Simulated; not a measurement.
# Bands by layer and vacuum level of the (111) face of fcc Cu (9-atom slab), part 3 of 3

Wanted: the bands by layer, the work function or ionisation potential, and valence spectra of the (111) face of fcc Cu (9-atom slab).

From the literature, measured:
- Work function, clean Cu(111) surface: 4.7 eV (secondary electron cutoff in photoemission; sputtered and annealed single crystal; 300 K). “Interplay of Adsorption Geometry and Work Function Evolution at the TCNE/Cu(111) Interface”, 2023, pmc:10749461.
- Band energy, Shockley surface state onset of bare Cu(111) relative to Fermi level: -455 meV (STS (dI/dV); sputtered and annealed Cu(111) single crystal, bare region; 1.4 K). “Local stiffness and work function variations of hexagonal boron nitride on Cu(111)”, 2021, pmc:8218540.
- Band energy, Shockley surface state, binding energy of band minimum below Fermi level: 390 meV (photoemission; flat Cu(111), quoted for comparison; Comparison value quoted in passing; measurement temperature not given). Quoted in “The Nature of Surface States on Vicinal Cu (775): An STM and Photoemission Study”, 2014, arxiv:1405.5823.

DFT, PBEsol, plane-wave PAW, default files, scalar-relativistic.

So far, work function, upper face (eV): step 3 (relaxing the atoms) 4.92.

**4. Layer-resolved bands, DOS and potential (continued)**

Sums over each group's atoms; left-over states aren't shared out by site. Site centres, by row:

| group | element | shell | occupied states | centre of occupied part (eV) | centre up to the window's top (eV) |
| --- | --- | --- | --- | --- | --- |
| layer 1 | Cu | 4s | 1.056 | -3.911 | -1.989 |
| layer 1 | Cu | 3d | 9.804 | -2.582 | -2.517 |
| layer 2 | Cu | 4s | 1.028 | -5.024 | -2.591 |
| layer 2 | Cu | 3d | 9.793 | -2.93 | -2.854 |
| layer 3 | Cu | 4s | 1.039 | -4.932 | -2.521 |
| layer 3 | Cu | 3d | 9.786 | -2.928 | -2.849 |
| middle | Cu | 4s | 1.043 | -4.79 | -2.417 |
| middle | Cu | 3d | 9.788 | -2.853 | -2.775 |
| other layers | Cu | 4s | 5.197 | -4.724 | -2.405 |
| other layers | Cu | 3d | 48.96 | -2.847 | -2.772 |

Window up to 5.1 eV. Shell moments, by row:

| element | shell | occupied states an atom | centre of occupied part (eV) | rms width of occupied part (eV) | centre up to the window's top (eV) | rms width up to the window's top (eV) |
| --- | --- | --- | --- | --- | --- | --- |
| Cu | 4s | 1.04 | -4.696 | 2.517 | -2.393 | 4.019 |
| Cu | 4p* | 0.1672 | -2.515 | 1.723 | 1.786 | 2.618 |
| Cu | 3d | 9.792 | -2.837 | 1.059 | -2.762 | 1.21 |

The broadened DOS, unweighted empty DOS by E, zero at the Fermi level; read off at these points:

| E (eV) | broadened DOS, unweighted empty DOS (states/eV/cell) |
| --- | --- |
| -0.93 | 2.6e-5 |
| -0.62 | 0.00566 |
| -0.33 | 0.195 |
| -0.03 | 1.27 |
| 0.07 | 1.73 |
| 0.38 | 2.45 |
| 0.68 | 2.77 |
| 0.88 | 2.87 |
| 0.97 | 2.77 |
| 1.27 | 2.28 |
| 1.57 | 2.46 |
| 1.88 | 2.77 |
| 1.98 | 2.70 |
| 2.27 | 2.10 |
| 2.58 | 1.89 |
| 2.88 | 2.18 |
| 3.17 | 1.82 |
| 3.48 | 1.56 |
| 3.88 | 1.91 |
| 4.17 | 2.17 |
| 4.47 | 2.35 |

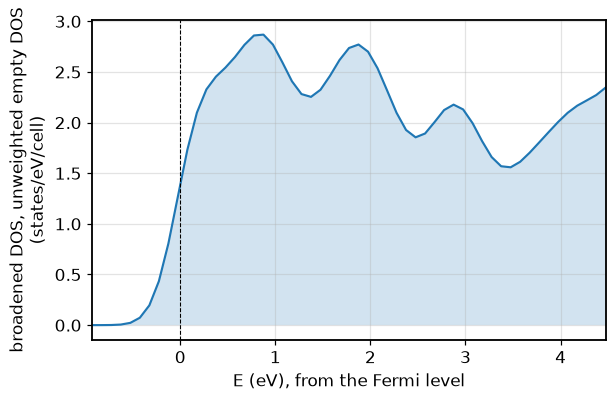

Broadened DOS, unweighted empty DOS, plotted against E.

The spectra weight each projected shell by its atomic cross section (Dirac–Hartree–Slater) and angular factor, for linear light with the analyser at 30° from the polarisation. Broadening, on top of any smearing of the DOS itself: a Gaussian of 0.1 eV and a Lorentzian of 0.05 eV plus 0 times the binding energy (full widths), Fermi edge at 77 K. Each atom is damped by exp[−depth/(λ cos θ)], θ = 60° from the normal, λ from the universal curve. Curves are cut 10 eV under the photon energy, above any shell that the free atom's threshold puts out of reach, or at the lower edge of the window: 11.2 eV at 21.2 eV, 11.3 eV at 60 eV, 11.3 eV at 1486.7 eV, 11.3 eV at 5414.7 eV and 11.3 eV at 8047.8 eV. A star in tables and legends marks shells that hold the states left over by the projection (1.5 % of the filled ones), a stand-in for orbitals that the files don't project on. Dipole terms alone, which is rough above 3 keV; no background, satellites or final-state effects.

Share of each shell in the spectrum's area (%), by photon energy:

| shell | 21.2 eV | 60 eV | 1486.7 eV | 5414.7 eV | 8047.8 eV |
| --- | --- | --- | --- | --- | --- |
| Cu 4s | 0.9 | 0.5 | 5.0 | 38.3 | 58.1 |
| Cu 3d | 98.8 | 99.4 | 94.8 | 61.3 | 41.5 |

Cross sections used, in Mb an electron:

| shell | 21.2 eV | 60 eV | 1486.7 eV | 5414.7 eV | 8047.8 eV |
| --- | --- | --- | --- | --- | --- |
| Cu 4s | 0.027 | 0.028 | 2.8e-4 | 1.9e-5 | 7.6e-6 |
| Cu 3d | 0.80 | 1.0 | 8.0e-4 | 5.5e-6 | 1.0e-6 |

Regions along c: top from 20.0 to 27.0 Å, middle from 11.8 to 17.9 Å.

States with weight above 0.08 nearest the zero at K of the zone, within the window kept, -8.0 to 1.7 eV (levels that the program groups as degenerate share a row):

| E (eV) | weight, total | weight, top | weight, middle |
| --- | --- | --- | --- |
| -2.29 | 1.00 | 0.01 | 0.53 |
| -2.28 | 2.00 | 0.39 | 0.52 |
| -2.25 | 1.00 | 0.01 | 0.49 |
| -2.09 | 2.00 | 0.92 | 0.08 |
| -1.78 | 2.00 | 0.32 | 0.98 |
| -1.76 | 1.00 | 0.15 | 0.65 |
| -1.70 | 2.00 | 0.47 | 0.24 |
| -1.67 | 1.00 | 0.41 | 0.02 |
| -1.64 | 2.00 | 0.44 | 0.73 |
| -1.63 | 1.00 | 0.27 | 0.32 |

States with weight above 0.08 nearest the zero at Γ of the zone, within the window kept, -8.0 to 1.7 eV (levels that the program groups as degenerate share a row):

| E (eV) | weight, total | weight, top | weight, middle |
| --- | --- | --- | --- |
| -2.20 | 2.00 | 0.51 | 0.21 |
| -2.14 | 2.00 | 0.75 | 0.47 |
| -2.03 | 2.00 | 0.51 | 0.53 |
| -1.87 | 2.00 | 0.35 | 0.66 |
| -1.83 | 1.00 | 0.19 | 0.41 |
| -1.72 | 2.00 | 0.39 | 1.12 |
| -1.59 | 2.00 | 0.81 | 0.09 |
| -1.57 | 2.00 | 0.59 | 0.45 |
| -0.59 | 1.00 | 0.42 | 0.06 |
| -0.39 | 1.00 | 0.38 | 0.12 |

The largest force component on a free atom is 0.027 eV/Å, so the atoms are at rest for these settings too. The work function differs by 0.04 eV from that of the relaxation's coarser mesh, a measure of the mesh error. At the Fermi level the DOS is 3.31 states/eV a cell.

**5. Results**

```
work function                                                                 : 4.88 eV
Cu 3d centre of the filled part above −10 eV, from the plotted curve, layer 1 : -2.58 eV
Cu 3d centre of the filled part above −10 eV, from the plotted curve, middle  : -2.85 eV
Cu 3d centre of the filled part above −10 eV, from the plotted curve, layer 3 : -2.93 eV
```

What this shows: The Fermi level of the (111) face of fcc Cu (9-atom slab) lies 4.88 eV below the vacuum. Only the strongest levels a point were stored, too few to count surface states. At 21.2 eV the valence spectrum has its highest listed peaks within 10.8 eV at 1.6 eV (Cu 3d), 2.8 eV (Cu 3d) and 4.2 eV (Cu 3d). At 1486.7 eV the valence spectrum has its highest listed peaks within 10.9 eV at 1.7 eV (Cu 3d), 2.9 eV (Cu 3d) and 4.2 eV (Cu 3d). The shell named is the one with most of the intensity, cross sections included, not always the one with most states there. In the main run, from 1486.7 eV towards hard X-rays the Cu 4s share grows by 53 points, as its cross section falls more slowly with photon energy than those of the shells it gains on. Against experiment, the work function is 4.88 eV here and 4.70 eV measured (“Interplay of Adsorption Geometry and Work Function Evolution at the TCNE/Cu(111) Interface”, 2023, pmc:10749461), 0.18 eV higher in the calculation. Papers on this face give 4.7 to 4.95 eV, so a single measurement carries that much doubt. Small or evenly spaced maxima in the DOS and spectra can be ripples of the k-mesh or the slab's few quantum-well levels.

Wall times of the underlying runs (PBEsol, Cu, cutoff 420 eV), all on 4 threads of Arm Neoverse N1, shared host:

| run | atoms | k-mesh | wall time |
| --- | --- | --- | --- |
| SCF | 1 | 12×12×12 | 0.61 s |
| relaxation of atoms | 9 | 12×12×1 | 36 s |
| SCF, states at listed k-points, fields at the nuclei and DOS | 9 | 18×18×1 | 45 s |

[Logs are printed without paths, hosts, clocks, repeated set-up lines and the standing remarks that a program may print on its own settings, such as how far it seeks lower states.]

[Hosts, paths, dates, database ids (printed as entryN), source tags and the programs' standing remarks are cut or masked in the printed files.]

[Maps of the electrostatic potential energy from the program leave out the sawtooth potential of an applied field or a dipole correction, so their vacuum need not be flat; work functions include it.]
